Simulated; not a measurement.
## Geometry relaxation of LaGdBr2O2 (part 1 of 3)

LaGdBr2O2 (P1, 24 atoms in the cell), computed with DFT PBEsol+U, scalar-relativistic, plane waves, PAW, Ueff = 5 eV on Gd f, spin-polarised.

The structure derives from a Materials Project entry. It belongs to a series of runs on one base structure; here: the perfect supercell shaken and relaxed. Figures and captions count atoms from 1; the log counts them from 0 in places.

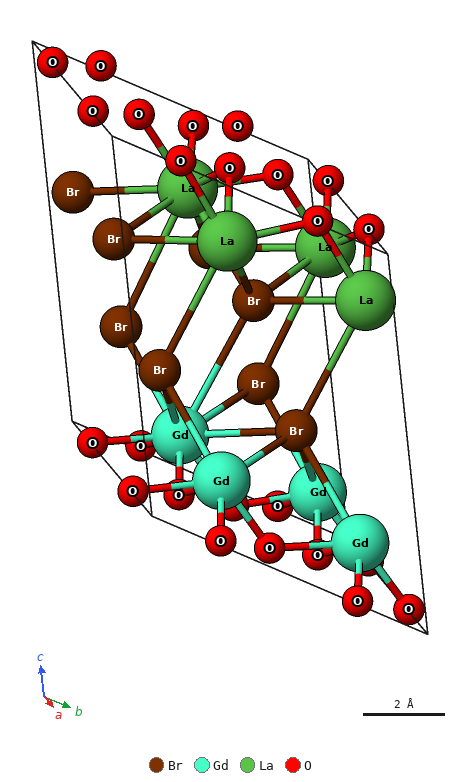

The starting structure (ball-and-stick view of the cell of the calculation, seen slightly off an axis). An atom can appear more than once, as a periodic image.

Input
```yaml
crystal:
  lattice:
    - [0.0, 7.9693710091, 0.0]
    - [-7.9693710091, 0.0, 0.0]
    - [3.9846855045, -3.9846855045, 7.721754559]
  atoms:
    - { symbol: Br, position: [0.5728634026, 0.5847602442, 0.6422231803] }
    - { symbol: Br, position: [0.0745900272, 0.5721126181, 0.652390512] }
    - { symbol: Br, position: [0.5833282585, 0.0761793819, 0.6486426398] }
    - { symbol: Br, position: [0.0709667182, 0.0759033566, 0.6437647615] }
    - { symbol: Br, position: [0.1624598584, 0.6783278263, 0.350379737] }
    - { symbol: Br, position: [0.6717215973, 0.6689038041, 0.3512326452] }
    - { symbol: Br, position: [0.1726841343, 0.1776142313, 0.3469441821] }
    - { symbol: Br, position: [0.6743693063, 0.1739603493, 0.3562998495] }
    - { symbol: Gd, position: [0.3229740184, 0.3188784429, 0.1437647767], spin: 7.53 }
    - { symbol: Gd, position: [0.8300048767, 0.322641955, 0.1511312195], spin: 7.53 }
    - { symbol: Gd, position: [0.3284327359, 0.8163507074, 0.1487771412], spin: 7.53 }
    - { symbol: Gd, position: [0.8197548015, 0.8269338251, 0.1413719869], spin: 7.53 }
    - { symbol: La, position: [0.9121768595, 0.4185779166, 0.8317133003] }
    - { symbol: La, position: [0.416910667, 0.4208276134, 0.8482149646] }
    - { symbol: La, position: [0.9258080821, 0.9166087702, 0.834003972] }
    - { symbol: La, position: [0.4189290128, 0.9196268887, 0.8477083416] }
    - { symbol: O, position: [0.0048977354, 0.2501451697, 0.0141124228] }
    - { symbol: O, position: [0.5032547876, 0.243130881, 0.0084440377] }
    - { symbol: O, position: [-0.0010723909, 0.7467057172, 0.0083582135] }
    - { symbol: O, position: [0.5082691829, 0.7445524553, 0.0072998024] }
    - { symbol: O, position: [0.2555953306, 0.5107556576, 0.0002865078] }
    - { symbol: O, position: [0.7578936983, 0.498114025, 0.0106671245] }
    - { symbol: O, position: [0.2606556416, -0.0002219845, 0.0089815285] }
    - { symbol: O, position: [0.749768992, 0.0046319355, 0.0044530227] }
basis:
  ecutwfc: 420
  xc_grid: 2
kpoints:
  mp_grid: { grid: [2, 2, 2], shift: [0.0, 0.0, 0.0] }
hamiltonian:
  xc: pbesol
  hubbard: { sites: [{ species: Gd, l: f, u_eff: 5.0 }] }
scf:
  occupations: { method: gaussian, width: 0.02 }
  lower_state_search: "off"
output:
  forces: true
  stress: false
  eigenvalues: true
  populations: true
  hubbard: { sites: [{ species: Gd, l: f }] }
magnetization:
  spin_polarized: true
relax:
  adjacent_minimum: "off"
  f_tol: 0.03
  max_steps: 25
```

Command:
```bash
dft run input.yaml --threads 8 --pin off --max-ram 14336MiB --backend cpu --events-out ev --progress --plain --runs-dir out
```

Output
```
Br: projections on atomic orbitals take those of the free atom [Ar 3d10] 4s2 4p5, of charge +0.00 (hamiltonian.pseudopotentials.projection_atoms); the dataset's partial waves leave at most 2.8e-6 of an orbital's norm unspanned inside its sphere
Gd: projections on atomic orbitals take those of the free atom [Kr 4d10] 4f7 5s2 5p6 5d1 6s2, of charge +0.00 (hamiltonian.pseudopotentials.projection_atoms); the dataset's partial waves leave at most 2.5e-4 of an orbital's norm unspanned inside its sphere
La: projections on atomic orbitals take those of the free atom [Kr 4d10] 4f0 5s2 5p6 5d1 6s2, of charge +0.00 (hamiltonian.pseudopotentials.projection_atoms); the dataset's partial waves leave at most 1.9e-5 of an orbital's norm unspanned inside its sphere
O: projections on atomic orbitals take those of the free atom [He] 2s2 2p4, of charge +0.00 (hamiltonian.pseudopotentials.projection_atoms); the dataset's partial waves leave at most 1.9e-8 of an orbital's norm unspanned inside its sphere
Engine: dft, aarch64-unknown-linux-gnu
Pseudopotentials: kind: paw
Pseudopotential: Br, paw, valence charge 7, recommended cutoff 420 eV (normal), Br.paw
Pseudopotential: Gd, paw, valence charge 18, recommended cutoff 420 eV (normal), Gd.paw
Pseudopotential: La, paw, valence charge 11, recommended cutoff 420 eV (normal), La.paw
Pseudopotential: O, paw, valence charge 6, recommended cutoff 420 eV (normal), O.paw
Functional definition: PBEsol
  exchange = pbesol_x
  correlation = pbesol_c
Crystal: 24 atoms, lattice volume = 490.415 Å³
Basis set: ecut = 420 eV, 9565 PW (Γ), exchange–correlation on 108×108×128 points (8 copies of the dense FFT grid, shifted against one another)
Bands: 151, of which v1, the nominal top of the filled ones, is band 110 counted from 1 (109 counted from 0)
Symmetry: 1 space group operations
Space group: P1 (ITA 1), of the structure as read, at distance tolerance 7.9e-5 Å
Magnetic group: BNS 1.1 (UNI 1), of the structure as read, at distance tolerance 7.9e-5 Å
k-points: 8
Non-local potential: Br, projectors of the file, l = 0: 2, l = 1: 2, l = 2: 2
Non-local potential: Gd, projectors of the file, l = 0: 3, l = 1: 2, l = 2: 2, l = 3: 3
Non-local potential: La, projectors of the file, l = 0: 3, l = 1: 2, l = 2: 2, l = 3: 3
Non-local potential: O, projectors of the file, l = 0: 2, l = 1: 2, l = 2: 1
PAW form: soft (Blöchl's): semilocal exchange-correlation on the pseudo side does not see the compensation charge
PAW frozen core: Br, regenerated for the run's functional, and the local potential with it (the file was generated under x = pbe(κ = 0.804, μ = 0.2195149727645171), c = pbe(β = 0.06672455060314922))
PAW frozen core: Gd, regenerated for the run's functional, and the local potential with it (the file was generated under x = pbe(κ = 0.804, μ = 0.2195149727645171), c = pbe(β = 0.06672455060314922))
PAW frozen core: La, regenerated for the run's functional, and the local potential with it (the file was generated under x = pbe(κ = 0.804, μ = 0.2195149727645171), c = pbe(β = 0.06672455060314922))
PAW frozen core: O, regenerated for the run's functional, and the local potential with it (the file was generated under x = pbe(κ = 0.804, μ = 0.2195149727645171), c = pbe(β = 0.06672455060314922))
PAW one-centre angular grid: Br, 110 points (default); XC on 64 Gauss nodes
PAW one-centre angular grid: Gd, 590 points (default); XC on 64 Gauss nodes
PAW one-centre angular grid: La, 590 points (default); XC on 64 Gauss nodes
PAW one-centre angular grid: O, 110 points (default); XC on 64 Gauss nodes
Initial density: superposition of atomic densities (chi_scale 0.1, normalization cell, long waves kept (reshape's long-wave potential 0.04 eV rms))
Starting moments: Σ|m| = 30.12 μB on 4 of 24 sites
Initial wavefunctions: pseudopotential atomic-orbital guess
Functional: x = pbesol(κ = 0.804, μ = 0.12345679012345678), c = pbesol(β = 0.046)
SCF iter   1: F=—  HF=-87984.407571 eV  |F-HF|=—  |Δ(HF+E_count)|=         —  Δρ=1.32e-1 (↑1.32e-1 ↓1.05e-1)  dr2=1.81e2  dr2_m=4.59e1  M=26.258 μB ∫|m|=26.663 μB  β_m=0.30  ethr=3.10e-3  ⟨swp⟩=7.4  Hψ=9481  notcnv=0
preconditioner: auto → Kerker (q_TF=auto, 2.387 Å⁻¹)  [metal: Δε(μ)=0.009 eV  Ē_g=9.585 eV  σ=0.020 eV  W_gap=0.24  n_scr=112 (ndim 8)  ℏωp=23.2 eV  f_vac=0.000  D(μ)=57.12/eV (n_scr^D=778)]
spin=Collinear: Kerker preconditioning applied to the charge; magnetization (m = ρ↑ − ρ↓) channel mixes plain (no charge-response kernel on spin).
SCF iter   2: F=—  HF=-87988.405171 eV  |F-HF|=—  |Δ(HF+E_count)|=    4.00e0  Δρ=1.21e-1 (↑8.36e-2 ↓1.21e-1)  dr2=3.07e1  dr2_m=4.49e1  M=28.000 μB ∫|m|=29.259 μB  β_m=1.00  ethr=3.10e-3  ⟨swp⟩=4.4  Hψ=5716  notcnv=0  defer=277
preconditioner: auto → Resta (q_TF=auto, 2.387 Å⁻¹)  ε∞=5.5  [insulator: Δε(μ)=1.558 eV  Ē_g=11.299 eV  σ=0.020 eV  W_gap=1.00  n_scr=112 (ndim 8)  ℏωp=23.9 eV  f_vac=0.000  D(μ)=0.00/eV (n_scr^D=0)  ε∞_Penn≈5.5]
spin=Collinear: Resta preconditioning applied to the charge; magnetization (m = ρ↑ − ρ↓) channel mixes plain (no charge-response kernel on spin).
SCF iter   3: F=—  HF=-87974.119373 eV  |F-HF|=—  |Δ(HF+E_count)|=    1.43e1  Δρ=2.34e-2 (↑1.22e-2 ↓2.34e-2)  dr2=1.07e1  dr2_m=5.56e-1  M=28.000 μB ∫|m|=28.663 μB  β_m=1.00  ethr=3.10e-3  ⟨swp⟩=4.6  Hψ=6360  notcnv=0  defer=298
SCF iter   4: F=—  HF=-87978.363867 eV  |F-HF|=—  |Δ(HF+E_count)|=    4.24e0  Δρ=7.84e-3 (↑7.84e-3 ↓6.94e-3)  dr2=1.76e0  dr2_m=2.03e-2  M=28.000 μB ∫|m|=28.369 μB  β_m=1.00  ethr=3.10e-3  ⟨swp⟩=4.6  Hψ=6546  notcnv=0  defer=363
SCF iter   5: F=—  HF=-87981.791087 eV  |F-HF|=—  |Δ(HF+E_count)|=    3.43e0  Δρ=4.86e-3 (↑4.86e-3 ↓4.06e-3)  dr2=2.83e-1  dr2_m=3.04e-2  M=28.000 μB ∫|m|=28.378 μB  β_m=1.00  ethr=8.00e-4  ⟨swp⟩=7.0  Hψ=6776  notcnv=0  defer=371
SCF iter   6: F=—  HF=-87983.395972 eV  |F-HF|=—  |Δ(HF+E_count)|=    1.60e0  Δρ=2.48e-3 (↑2.48e-3 ↓1.99e-3)  dr2=8.96e-2  dr2_m=1.56e-3  M=28.000 μB ∫|m|=28.390 μB  β_m=0.30  ethr=1.29e-4  ⟨swp⟩=7.5  Hψ=7105  notcnv=0  defer=365
SCF iter   7: F=—  HF=-87984.300442 eV  |F-HF|=—  |Δ(HF+E_count)|=   9.04e-1  Δρ=1.67e-3 (↑1.67e-3 ↓9.32e-4)  dr2=2.33e-2  dr2_m=2.22e-3  M=28.000 μB ∫|m|=28.388 μB  β_m=0.30  ethr=4.07e-5  ⟨swp⟩=8.4  Hψ=6167  notcnv=0  defer=384
Mixer restart at iter 7: flushing history
spin-set hold released at iteration 7 (site moments contracting): the magnetisation degrees of freedom join the quasi-Newton model from the next iteration; the mixer history was flushed
SCF iter   8: F=—  HF=-87984.736065 eV  |F-HF|=—  |Δ(HF+E_count)|=   4.36e-1  Δρ=9.10e-4 (↑9.10e-4 ↓7.29e-4)  dr2=5.09e-3  dr2_m=1.46e-3  M=28.000 μB ∫|m|=28.383 μB  β_m=0.65  ethr=1.06e-5  ⟨swp⟩=7.6  Hψ=5850  notcnv=0  defer=354
SCF iter   9: F=—  HF=-87985.203971 eV  |F-HF|=—  |Δ(HF+E_count)|=   4.68e-1  Δρ=1.32e-3 (↑1.32e-3 ↓2.60e-4)  dr2=8.97e-3  dr2_m=1.66e-3  M=28.000 μB ∫|m|=28.380 μB  β_m=0.55  ethr=2.31e-6  ⟨swp⟩=7.9  Hψ=6782  notcnv=0  defer=362
SCF iter  10: F=—  HF=-87985.193850 eV  |F-HF|=—  |Δ(HF+E_count)|=   1.01e-2  Δρ=2.58e-4 (↑2.58e-4 ↓2.12e-4)  dr2=1.51e-4  dr2_m=2.22e-4  M=28.000 μB ∫|m|=28.380 μB  β_m=0.77  ethr=2.31e-6  ⟨swp⟩=6.8  Hψ=6264  notcnv=0  defer=342
SCF iter  11: F=—  HF=-87985.194061 eV  |F-HF|=—  |Δ(HF+E_count)|=   2.11e-4  Δρ=7.91e-5 (↑7.91e-5 ↓7.35e-5)  dr2=5.27e-5  dr2_m=1.67e-5  M=28.000 μB ∫|m|=28.381 μB  β_m=0.89  ethr=6.87e-8  ⟨swp⟩=2.1  Hψ=4566  notcnv=0  defer=342
SCF iter  12: F=—  HF=-87985.194102 eV  |F-HF|=—  |Δ(HF+E_count)|=   4.07e-5  Δρ=6.88e-5 (↑6.88e-5 ↓6.50e-5)  dr2=7.34e-5  dr2_m=8.75e-8  M=28.000 μB ∫|m|=28.382 μB  β_m=0.68  ethr=1.02e-8  ⟨swp⟩=18.9  Hψ=17862  notcnv=0
SCF iter  13: F=-87985.194088 eV  HF=-87985.194087 eV  |F-HF|=2.90e-7  |Δ(HF+E_count)|=   1.48e-5  Δρ=9.44e-6 (↑8.48e-6 ↓9.44e-6)  dr2=2.98e-6  dr2_m=4.67e-8  M=28.000 μB ∫|m|=28.382 μB  ethr=1.02e-8  ⟨swp⟩=5.6  Hψ=10480  notcnv=0
SCF 1 converged in 13 iterations: F = -87985.194088 eV  dr2 = 2.98e-6
  greatest PAW one-centre occupation: 0.999 electrons in one spin orbital (limit 2), on the Gd atom at site 11 (counted from 0), in its partial waves of l = 0
relax step   1: F+E_penalty+E_count = -87985.19408758 eV  Δ(F+E_penalty+E_count) = +0.000e0 eV  max|allowed force component| = 1.365e0 eV/Å  Δτ_max = 0.0000 Å  (13 SCF iters, dr2 threshold 2.25e-5 eV, accepted)
Initial density: handed on by an earlier stage of this run
Starting moments: Σ|m| = 30.12 μB on 4 of 24 sites; this step starts from the density that it was given
Initial wavefunctions: those handed on with the density
iter 1 solved again at ethr=5.06e-4 eV; its pass at ethr=3.10e-3 eV (dr2=1.11e0 eV) is discarded
SCF iter   1: F=—  HF=-87983.096997 eV  |F-HF|=—  |Δ(HF+E_count)|=         —  Δρ=4.28e-2 (↑3.68e-2 ↓4.28e-2)  dr2=1.12e0  dr2_m=6.88e0  M=28.000 μB ∫|m|=28.423 μB  β_m=0.30  ethr=5.06e-4  ⟨swp⟩=1.8  Hψ=11328  notcnv=0  defer=279
preconditioner: auto → Resta (q_TF=auto, 2.387 Å⁻¹)  ε∞=4.6  [insulator: Δε(μ)=3.623 eV  Ē_g=12.603 eV  σ=0.020 eV  W_gap=1.00  n_scr=112 (ndim 8)  ℏωp=23.9 eV  f_vac=0.000  D(μ)=0.00/eV (n_scr^D=0)  ε∞_Penn≈4.6]
spin=Collinear: Resta preconditioning applied to the charge; magnetization (m = ρ↑ − ρ↓) channel mixes plain (no charge-response kernel on spin).
SCF iter   2: F=—  HF=-87984.018679 eV  |F-HF|=—  |Δ(HF+E_count)|=   9.22e-1  Δρ=3.07e-2 (↑2.64e-2 ↓3.07e-2)  dr2=4.20e-1  dr2_m=3.58e0  M=28.000 μB ∫|m|=28.417 μB  β_m=0.65  ethr=5.06e-4  ⟨swp⟩=4.4  Hψ=5965  notcnv=0  defer=282
SCF iter   3: F=—  HF=-87985.196246 eV  |F-HF|=—  |Δ(HF+E_count)|=    1.18e0  Δρ=4.10e-3 (↑4.10e-3 ↓3.97e-3)  dr2=2.32e-1  dr2_m=9.79e-3  M=28.000 μB ∫|m|=28.416 μB  β_m=0.55  ethr=1.91e-4  ⟨swp⟩=5.8  Hψ=6446  notcnv=0  defer=344
SCF iter   4: F=—  HF=-87985.148170 eV  |F-HF|=—  |Δ(HF+E_count)|=   4.81e-2  Δρ=6.04e-4 (↑4.34e-4 ↓6.04e-4)  dr2=3.16e-3  dr2_m=4.94e-4  M=28.000 μB ∫|m|=28.413 μB  β_m=0.73  ethr=1.05e-4  ⟨swp⟩=5.9  Hψ=5854  notcnv=0  defer=362
SCF iter   5: F=—  HF=-87985.148137 eV  |F-HF|=—  |Δ(HF+E_count)|=   3.32e-5  Δρ=1.70e-4 (↑1.70e-4 ↓1.51e-4)  dr2=3.85e-4  dr2_m=3.16e-5  M=28.000 μB ∫|m|=28.414 μB  β_m=0.73  ethr=1.44e-6  ⟨swp⟩=3.8  Hψ=5165  notcnv=0  defer=361
SCF iter   6: F=—  HF=-87985.148138 eV  |F-HF|=—  |Δ(HF+E_count)|=   1.07e-6  Δρ=1.05e-4 (↑1.05e-4 ↓1.01e-4)  dr2=1.84e-4  dr2_m=4.68e-6  M=28.000 μB ∫|m|=28.415 μB  β_m=0.65  ethr=1.75e-7  ⟨swp⟩=4.4  Hψ=4413  notcnv=0  defer=363
SCF iter   7: F=-87985.148094 eV  HF=-87985.148097 eV  |F-HF|=3.05e-6  |Δ(HF+E_count)|=   4.08e-5  Δρ=3.08e-5 (↑2.91e-5 ↓3.08e-5)  dr2=2.12e-5  dr2_m=1.06e-6  M=28.000 μB ∫|m|=28.415 μB  ethr=4.55e-8  ⟨swp⟩=14.9  Hψ=17565  notcnv=0
SCF 2 converged in 7 iterations: F = -87985.148094 eV  dr2 = 2.12e-5
[... from here on the iterations of each SCF are left out, up to the last one ...]
relax step   2: F+E_penalty+E_count = -87985.14809419 eV  Δ(F+E_penalty+E_count) = +4.599e-2 eV  max|allowed force component| = 1.855e0 eV/Å  Δτ_max = 0.1947 Å  (7 SCF iters, dr2 threshold 1.00e-4 eV, rejected (line search))
preconditioner: auto → Resta (q_TF=auto, 2.387 Å⁻¹)  ε∞=4.6  [insulator: Δε(μ)=3.731 eV  Ē_g=12.629 eV  σ=0.020 eV  W_gap=1.00  n_scr=112 (ndim 8)  ℏωp=23.9 eV  f_vac=0.000  D(μ)=0.00/eV (n_scr^D=0)  ε∞_Penn≈4.6]
spin=Collinear: Resta preconditioning applied to the charge; magnetization (m = ρ↑ − ρ↓) channel mixes plain (no charge-response kernel on spin).
SCF 3 converged in 10 iterations: F = -87985.729819 eV  dr2 = 4.31e-8
relax step   3: F+E_penalty+E_count = -87985.72981897 eV  Δ(F+E_penalty+E_count) = -5.357e-1 eV  max|allowed force component| = 3.422e-1 eV/Å  Δτ_max = 0.0973 Å  (10 SCF iters, accepted)
preconditioner: auto → Resta (q_TF=auto, 2.387 Å⁻¹)  ε∞=4.6  [insulator: Δε(μ)=3.757 eV  Ē_g=12.615 eV  σ=0.020 eV  W_gap=1.00  n_scr=112 (ndim 8)  ℏωp=23.9 eV  f_vac=0.000  D(μ)=0.00/eV (n_scr^D=0)  ε∞_Penn≈4.6]
spin=Collinear: Resta preconditioning applied to the charge; magnetization (m = ρ↑ − ρ↓) channel mixes plain (no charge-response kernel on spin).
SCF 4 converged in 6 iterations: F = -87985.765639 eV  dr2 = 1.39e-6
  greatest PAW one-centre occupation: 0.998 electrons in one spin orbital (limit 2), on the Gd atom at site 9 (counted from 0), in its partial waves of l = 0
relax step   4: F+E_penalty+E_count = -87985.76563906 eV  Δ(F+E_penalty+E_count) = -3.582e-2 eV  max|allowed force component| = 1.020e-2 eV/Å  Δτ_max = 0.0296 Å  (6 SCF iters, dr2 threshold 7.32e-6 eV, accepted)
iter 1 solved again at ethr=6.35e-10 eV; its pass at ethr=3.10e-3 eV (dr2=1.40e-6 eV) is discarded
SCF iter   1: F=—  HF=-87985.765640 eV  |F-HF|=—  |Δ(HF+E_count)|=         —  Δρ=9.24e-6 (↑9.24e-6 ↓7.57e-6)  dr2=1.40e-6  dr2_m=2.32e-8  M=28.000 μB ∫|m|=28.398 μB  β_m=0.30  ethr=6.35e-10  ⟨swp⟩=1.0  Hψ=5696  notcnv=0
preconditioner: auto → Resta (q_TF=auto, 2.387 Å⁻¹)  ε∞=4.6  [insulator: Δε(μ)=3.762 eV  Ē_g=12.619 eV  σ=0.020 eV  W_gap=1.00  n_scr=112 (ndim 8)  ℏωp=23.9 eV  f_vac=0.000  D(μ)=0.00/eV (n_scr^D=0)  ε∞_Penn≈4.6]
spin=Collinear: Resta preconditioning applied to the charge; magnetization (m = ρ↑ − ρ↓) channel mixes plain (no charge-response kernel on spin).
SCF iter   2: F=—  HF=-87985.765640 eV  |F-HF|=—  |Δ(HF+E_count)|=   2.83e-7  Δρ=4.39e-6 (↑4.39e-6 ↓4.29e-6)  dr2=4.87e-7  dr2_m=7.36e-9  M=28.000 μB ∫|m|=28.398 μB  β_m=0.41  ethr=6.35e-10  ⟨swp⟩=2.1  Hψ=2988  notcnv=0
SCF iter   3: F=—  HF=-87985.765640 eV  |F-HF|=—  |Δ(HF+E_count)|=   2.41e-8  Δρ=2.51e-6 (↑2.34e-6 ↓2.51e-6)  dr2=1.77e-7  dr2_m=1.87e-9  M=28.000 μB ∫|m|=28.398 μB  β_m=0.70  ethr=2.21e-10  ⟨swp⟩=2.0  Hψ=3055  notcnv=0
SCF iter   4: F=-87985.765640 eV  HF=-87985.765640 eV  |F-HF|=2.57e-8  |Δ(HF+E_count)|=   4.78e-8  Δρ=1.31e-6 (↑1.31e-6 ↓1.16e-6)  dr2=2.81e-8  dr2_m=1.79e-10  M=28.000 μB ∫|m|=28.398 μB  ethr=4.55e-11  ⟨swp⟩=5.7  Hψ=8631  notcnv=0
SCF 5 converged in 4 iterations: F = -87985.765640 eV  dr2 = 2.81e-8
relax step   5: F+E_penalty+E_count = -87985.76563987 eV  Δ(F+E_penalty+E_count) = -8.161e-7 eV  max|allowed force component| = 9.453e-3 eV/Å  Δτ_max = 0.0000 Å  (4 SCF iters, accepted)
```

Timing: the PBEsol+U relaxation behind this (24 atoms in its input) took 1.7 min on 8 threads of Arm Neoverse V1, with a peak memory of 3.4 GiB. The host was shared, and the program was a development build.
